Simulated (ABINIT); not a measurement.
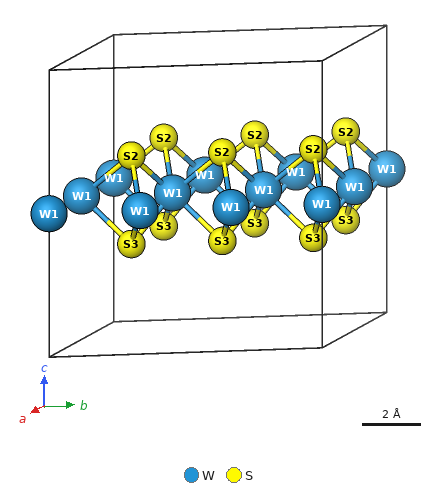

Figure 1. The structure as given in the input (ball-and-stick view of the 2 × 3 repeat of the cell, with the vacuum cut short, seen slightly off an axis; atoms are numbered from 1 in the order of the input). An atom can appear more than once, as a periodic image.

## Run report: WS₂, phonon calculation (part 1 of 4)

The run: phonon calculation of WS₂ (P-6m2, 3 atoms in the cell). Method and program: Kohn-Sham DFT of a periodic cell, LDA, PseudoDojo NC SR LDA v0.4.1 standard, no spin polarisation (ABINIT 10.8.3).

The structure derives from a Materials Project entry.

**The program's output**
```
.Version 10.8.3 of ABINIT
 DATASET    1 : space group P-6 m 2 (#187); Bravais hP (primitive hexag.)
================================================================================
 Values of the parameters that define the memory need for DATASET  1.
     intxc =       0    ionmov =       0      iscf =       7    lmnmax =       8
     lnmax =       8     mgfft =     160  mpssoang =       4    mqgrid =    7898
     natom =       3  nloc_mem =       1    nspden =       1   nspinor =       1
    nsppol =       1      nsym =      12    n1xccc =    2501    ntypat =       2
    occopt =       1   xclevel =       1
       mpw =        7915          nfft =      144000          nkpt =          10
================================================================================
================================================================================

 DATASET    2 : space group P-6 m 2 (#187); Bravais hP (primitive hexag.)
================================================================================
 Values of the parameters that define the memory need for DATASET  2 (RF).
     intxc =       0      iscf =      -3    lmnmax =       8     lnmax =       8
     mgfft =     160  mpssoang =       4    mqgrid =    7898     natom =       3
  nloc_mem =       1    nspden =       1   nspinor =       1    nsppol =       1
      nsym =      12    n1xccc =    2501    ntypat =       2    occopt =       1
   xclevel =       1
      nfft =      144000          nkpt =          64
================================================================================
================================================================================

 DATASET    3 : space group P-6 m 2 (#187); Bravais hP (primitive hexag.)
================================================================================
 Values of the parameters that define the memory need for DATASET  3 (RF).
     intxc =       0      iscf =       7    lmnmax =       8     lnmax =       8
     mgfft =     160  mpssoang =       4    mqgrid =    7898     natom =       3
  nloc_mem =       1    nspden =       1   nspinor =       1    nsppol =       1
      nsym =      12    n1xccc =    2501    ntypat =       2    occopt =       1
   xclevel =       1
      nfft =      144000          nkpt =          64
================================================================================
================================================================================

--------------------------------------------------------------------------------
------------- Echo of variables that govern the present computation ------------
--------------------------------------------------------------------------------
 -outvars: echo values of preprocessed input variables --------
            acell      1.8897261259E+00  1.8897261259E+00  1.8897261259E+00 Bohr
              amu      1.83850000E+02  3.20660000E+01
           diemac      6.00000000E+00
             ecut      3.00000000E+01 Hartree
           getddk1          0
           getddk2          0
           getddk3          2
           getwfk1          0
           getwfk2          1
           getwfk3          1
             iscf1          7
             iscf2         -3
             iscf3          7
              ixc           7
           jdtset        1    2    3
                       outvar_i_n : Printing only first  50 k-points.
           kptopt1          1
           kptopt2          2
           kptopt3          2
         kptrlatt        8    0    0      0    8    0      0    0    2
          kptrlen      4.81277922E+01
            natom           3
            nband1         13
            nband2         13
            nband3         13
           ndtset           3
            ngfft          30      30     160
             nkpt1         10
             nkpt2         64
             nkpt3         64
             nqpt1          0
             nqpt2          1
             nqpt3          1
            nstep          80
             nsym          12
           ntypat           2
        optdriver1          0
        optdriver2          1
        optdriver3          1
           prtden           0
        prtebands           0
           prteig           0
            prtwf1          1
            prtwf2          1
            prtwf3          0
           rfelfd1          0
           rfelfd2          2
           rfelfd3          3
           rfphon1          0
           rfphon2          0
           rfphon3          1
            rprim      3.1835163552E+00  0.0000000000E+00  0.0000000000E+00
                      -1.5917581776E+00  2.7570060369E+00  0.0000000000E+00
                       0.0000000000E+00  0.0000000000E+00  1.6950577890E+01
           shiftk      0.00000000E+00  0.00000000E+00  5.00000000E-01
          spgroup         187
           tolvrs1     1.00000000E-15
           tolvrs2     0.00000000E+00
           tolvrs3     1.00000000E-09
           tolwfr1     0.00000000E+00
           tolwfr2     1.00000000E-18
           tolwfr3     0.00000000E+00
            typat      1  2  2
                       outvars : Printing only first  50 k-points.
           xangst      0.0000000000E+00  0.0000000000E+00  0.0000000000E+00
                       1.9427077153E-17  1.8380040246E+00  1.5594618107E+00
                       1.9427077153E-17  1.8380040246E+00  1.5391116079E+01
            xcart      0.0000000000E+00  0.0000000000E+00  0.0000000000E+00
                       3.6711855247E-17  3.4733242248E+00  2.9469557260E+00
                       3.6711855247E-17  3.4733242248E+00  2.9084994162E+01
             xred      0.0000000000E+00  0.0000000000E+00  0.0000000000E+00
                       3.3333333333E-01  6.6666666667E-01  9.2000510000E-02
                       3.3333333333E-01  6.6666666667E-01  9.0799949000E-01
            znucl       74.00000   16.00000

================================================================================

 chkinp: Checking input parameters for consistency, jdtset=   1.

 chkinp: Checking input parameters for consistency, jdtset=   2.

 chkinp: Checking input parameters for consistency, jdtset=   3.

================================================================================
== DATASET  1 ==================================================================

--- !DatasetInfo
iteration_state: {dtset: 1, }
dimensions: {natom: 3, nkpt: 10, mband: 13, nsppol: 1, nspinor: 1, nspden: 1, mpw: 7915, }
cutoff_energies: {ecut:  30.0, pawecutdg:  -1.0, }
electrons: {nelect:   2.60000000E+01, charge:   0.00000000E+00, occopt:   1.00000000E+00, tsmear:   1.00000000E-02, }
meta: {optdriver: 0, ionmov: 0, optcell: 0, iscf: 7, paral_kgb: 0, }
...

 Exchange-correlation functional for the present dataset will be:
  LDA: Perdew-Wang 92 LSD fit to Ceperley-Alder data - ixc=7
  J.P.Perdew and Y.Wang, PRB 45, 13244 (1992)

 Real(R)+Recip(G) space primitive vectors, cartesian coordinates (Bohr,Bohr^-1):
 R(1)=  6.0159740  0.0000000  0.0000000  G(1)=  0.1662241  0.0959695  0.0000000
 R(2)= -3.0079870  5.2099863  0.0000000  G(2)=  0.0000000  0.1919391  0.0000000
 R(3)=  0.0000000  0.0000000 32.0319499  G(3)=  0.0000000  0.0000000  0.0312188
 Unit cell volume ucvol=  1.0039820E+03 bohr^3
 Angles (23,13,12)=  9.00000000E+01  9.00000000E+01  1.20000000E+02 degrees

 getcut: wavevector=  0.0000  0.0000  0.0000  ngfft=  30  30 160
         ecut(hartree)=     30.000   => boxcut(ratio)=   2.02400

--- Pseudopotential description ------------------------------------------------
- pspini: atom type   1  psp file is ./W.upf
  74.00000  14.00000  180309                  znucl, zion, pspdat
12 -1012 3 -1 1380                            pspcod,pspxc,lmax,lloc,mmax
     nproj     2     2     2     2

- pspini: atom type   2  psp file is ./S.upf
  16.00000   6.00000  180309                  znucl, zion, pspdat
12 -1012 2 -1 1132                            pspcod,pspxc,lmax,lloc,mmax
     nproj     2     2     2     0

   7.42794390E+02                                ecore*ucvol(ha*bohr**3)
--------------------------------------------------------------------------------

================================================================================

--- !BeginCycle
iteration_state: {dtset: 1, }
solver: {iscf: 7, nstep: 80, nline: 4, wfoptalg: 0, }
tolerances: {tolvrs: 1.00E-15, }
...

     iter   Etot(hartree)      deltaE(h)  residm     vres2
 ETOT  1  -97.885600816699    -9.789E+01 5.526E-02 5.857E+02
 ETOT  2  -97.468236645665     4.174E-01 8.301E-03 9.648E+03
 ETOT  3  -98.090114204348    -6.219E-01 2.046E-03 8.433E+02
 ETOT  4  -98.133625048129    -4.351E-02 3.394E-04 1.344E+02
 ETOT  5  -98.137662721217    -4.038E-03 4.046E-05 2.210E+00
 ETOT  6  -98.137433590380     2.291E-04 6.627E-06 1.419E+01
 ETOT  7  -98.137758827757    -3.252E-04 3.657E-06 1.802E-01
 ETOT  8  -98.137755576524     3.251E-06 2.386E-07 2.273E-01
 ETOT  9  -98.137765556896    -9.980E-06 8.058E-08 1.099E-02
 ETOT 10  -98.137765487065     6.983E-08 2.982E-09 4.822E-03
 ETOT 11  -98.137765621255    -1.342E-07 8.918E-10 1.438E-04
 ETOT 12  -98.137765622634    -1.379E-09 1.340E-10 1.791E-05
 ETOT 13  -98.137765623262    -6.286E-10 2.933E-11 3.128E-07
 ETOT 14  -98.137765623277    -1.498E-11 5.022E-12 1.223E-08
 ETOT 15  -98.137765623287    -9.805E-12 1.420E-12 4.632E-09
 ETOT 16  -98.137765623299    -1.143E-11 1.920E-13 7.435E-10
 ETOT 17  -98.137765623297     1.450E-12 5.514E-14 4.730E-11
 ETOT 18  -98.137765623275     2.208E-11 6.950E-15 1.876E-11
 ETOT 19  -98.137765623287    -1.188E-11 2.160E-15 7.034E-13
 ETOT 20  -98.137765623292    -4.817E-12 2.603E-16 3.493E-13
 ETOT 21  -98.137765623303    -1.148E-11 8.748E-17 2.028E-14
 ETOT 22  -98.137765623304    -8.811E-13 9.800E-18 7.779E-15
 ETOT 23  -98.137765623281     2.285E-11 3.447E-18 1.699E-15
 ETOT 24  -98.137765623311    -2.986E-11 3.590E-19 1.037E-16

 At SCF step   24       vres2   =  1.04E-16 < tolvrs=  1.00E-15 =>converged.

 Cartesian components of stress tensor (hartree/bohr^3)
  sigma(1 1)=  8.77222547E-05  sigma(3 2)=  0.00000000E+00
  sigma(2 2)=  8.77222547E-05  sigma(3 1)=  0.00000000E+00
  sigma(3 3)=  5.11314115E-05  sigma(2 1)=  0.00000000E+00

--- !ResultsGS
iteration_state: {dtset: 1, }
comment   : Summary of ground state results
lattice_vectors:
- [  6.0159740,   0.0000000,   0.0000000, ]
- [ -3.0079870,   5.2099863,   0.0000000, ]
- [  0.0000000,   0.0000000,  32.0319499, ]
lattice_lengths: [   6.01597,    6.01597,   32.03195, ]
lattice_angles: [ 90.000,  90.000, 120.000, ] # degrees, (23, 13, 12)
lattice_volume:   1.0039820E+03
convergence: {deltae: -2.986E-11, res2:  1.037E-16, residm:  3.590E-19, diffor: null, }
etotal    :  -9.81377656E+01
entropy   :   0.00000000E+00
fermie    :  -2.74451448E-02
cartesian_stress_tensor: # hartree/bohr^3
- [  8.77222547E-05,   0.00000000E+00,   0.00000000E+00, ]
- [  0.00000000E+00,   8.77222547E-05,   0.00000000E+00, ]
- [  0.00000000E+00,   0.00000000E+00,   5.11314115E-05, ]
pressure_GPa:  -2.2220E+00
xred      :
- [  0.0000E+00,   0.0000E+00,   0.0000E+00,  W]
- [  3.3333E-01,   6.6667E-01,   9.2001E-02,  S]
- [  3.3333E-01,   6.6667E-01,   9.0800E-01,  S]
cartesian_forces: # hartree/bohr
- [  1.19355357E-28,   6.89098473E-29,  -0.00000000E+00, ]
- [ -5.96776784E-29,  -3.44549237E-29,  -8.38398312E-03, ]
- [ -5.96776784E-29,  -3.44549237E-29,   8.38398312E-03, ]
force_length_stats: {min:   1.37819695E-28, max:   8.38398312E-03, mean:   5.58932208E-03, }
...

 Integrated electronic density in atomic spheres:
 ------------------------------------------------
 Atom  Sphere_radius  Integrated_density
    1        2.00000         10.13865750
    2        2.00000          3.95831165
    3        2.00000          3.95831165
================================================================================

 ----iterations are completed or convergence reached----

 Mean square residual over all n,k,spin=   29.787E-22; max=  35.900E-20
 reduced coordinates (array xred) for    3 atoms
       0.000000000000      0.000000000000      0.000000000000
       0.333333333333      0.666666666667      0.092000510000
       0.333333333333      0.666666666667      0.907999490000
 rms dE/dt=  1.2660E-01; max dE/dt=  2.6856E-01; dE/dt below (all hartree)
    1       0.000000000000      0.000000000000      0.000000000000
    2       0.000000000000      0.000000000000      0.268555327059
    3       0.000000000000      0.000000000000     -0.268555327059

 cartesian coordinates (angstrom) at end:
    1      0.00000000000000     0.00000000000000     0.00000000000000
    2      0.00000000000000     1.83800402460000     1.55946181067472
    3      0.00000000000000     1.83800402460000    15.39111607932527

 cartesian forces (hartree/bohr) at end:
    1      0.00000000000000     0.00000000000000    -0.00000000000000
    2     -0.00000000000000    -0.00000000000000    -0.00838398311680
    3     -0.00000000000000    -0.00000000000000     0.00838398311680
 frms,max,avg= 3.9522475E-03 8.3839831E-03   0.000E+00  0.000E+00  0.000E+00 h/b

 cartesian forces (eV/Angstrom) at end:
    1      0.00000000000000     0.00000000000000    -0.00000000000000
    2     -0.00000000000000    -0.00000000000000    -0.43112174584491
    3     -0.00000000000000    -0.00000000000000     0.43112174584491
 frms,max,avg= 2.0323274E-01 4.3112175E-01   0.000E+00  0.000E+00  0.000E+00 e/A
 length scales=  1.889726125908  1.889726125908  1.889726125908 bohr
              =  1.000000000000  1.000000000000  1.000000000000 angstroms
 Fermi (or HOMO) energy (hartree) =  -0.02745   Average Vxc (hartree)=  -0.17356
 Eigenvalues (hartree) for nkpt=  10  k points:
 kpt#   1, nband= 13, wtk=  0.01563, kpt=  0.0000  0.0000  0.2500 (reduced coord)
  -2.74610   -1.43174   -1.42585   -1.42585   -0.56749   -0.50550   -0.25941   -0.13323
  -0.13323   -0.10240   -0.08737   -0.08737   -0.02745
 prteigrs : prtvol=0 or 1, do not print more k-points.

--- !EnergyTerms
iteration_state     : {dtset: 1, }
comment             : Components of total free energy in Hartree
kinetic             :  2.80938535830694E+01
hartree             :  2.16351968795597E+02
xc                  : -2.28203496418730E+01
Ewald energy        :  1.40856069218041E+02
psp_core            :  7.39848335986339E-01
local_psp           : -4.77123299973483E+02
non_local_psp       :  1.57641440593506E+01
total_energy        : -9.81377656233112E+01
total_energy_eV     : -2.67046464569348E+03
band_energy         : -1.80993466320346E+01
...

 Cartesian components of stress tensor (hartree/bohr^3)
  sigma(1 1)=  8.77222547E-05  sigma(3 2)=  0.00000000E+00
  sigma(2 2)=  8.77222547E-05  sigma(3 1)=  0.00000000E+00
  sigma(3 3)=  5.11314115E-05  sigma(2 1)=  0.00000000E+00

-Cartesian components of stress tensor (GPa)         [Pressure= -2.2220E+00 GPa]
- sigma(1 1)=  2.58087784E+00  sigma(3 2)=  0.00000000E+00
- sigma(2 2)=  2.58087784E+00  sigma(3 1)=  0.00000000E+00
- sigma(3 3)=  1.50433806E+00  sigma(2 1)=  0.00000000E+00

================================================================================
== DATASET  2 ==================================================================

--- !DatasetInfo
iteration_state: {dtset: 2, }
dimensions: {natom: 3, nkpt: 64, mband: 13, nsppol: 1, nspinor: 1, nspden: 1, mpw: 7915, }
cutoff_energies: {ecut:  30.0, pawecutdg:  -1.0, }
electrons: {nelect:   2.60000000E+01, charge:   0.00000000E+00, occopt:   1.00000000E+00, tsmear:   1.00000000E-02, }
meta: {optdriver: 1, rfelfd: 2, }
...

 mkfilename : getwfk/=0, take file _WFK from output of DATASET   1.

 Exchange-correlation functional for the present dataset will be:
  LDA: Perdew-Wang 92 LSD fit to Ceperley-Alder data - ixc=7
  J.P.Perdew and Y.Wang, PRB 45, 13244 (1992)

 Real(R)+Recip(G) space primitive vectors, cartesian coordinates (Bohr,Bohr^-1):
 R(1)=  6.0159740  0.0000000  0.0000000  G(1)=  0.1662241  0.0959695  0.0000000
 R(2)= -3.0079870  5.2099863  0.0000000  G(2)=  0.0000000  0.1919391  0.0000000
 R(3)=  0.0000000  0.0000000 32.0319499  G(3)=  0.0000000  0.0000000  0.0312188
 Unit cell volume ucvol=  1.0039820E+03 bohr^3
 Angles (23,13,12)=  9.00000000E+01  9.00000000E+01  1.20000000E+02 degrees
 setup1 : take into account q-point for computing boxcut.

 getcut: wavevector=  0.0000  0.0000  0.0000  ngfft=  30  30 160
         ecut(hartree)=     30.000   => boxcut(ratio)=   2.02400
--------------------------------------------------------------------------------

 ==>  initialize data related to q vector <==

 The list of irreducible perturbations for this q vector is:
    1)    idir= 1    ipert=   4
    2)    idir= 2    ipert=   4
    3)    idir= 3    ipert=   4

================================================================================
```

Time and hardware: the LDA phonon run behind this took 12 min of wall time on 4 MPI ranks of AMD EPYC 7R43 (Zen 3). The host was shared, so the time is rough.
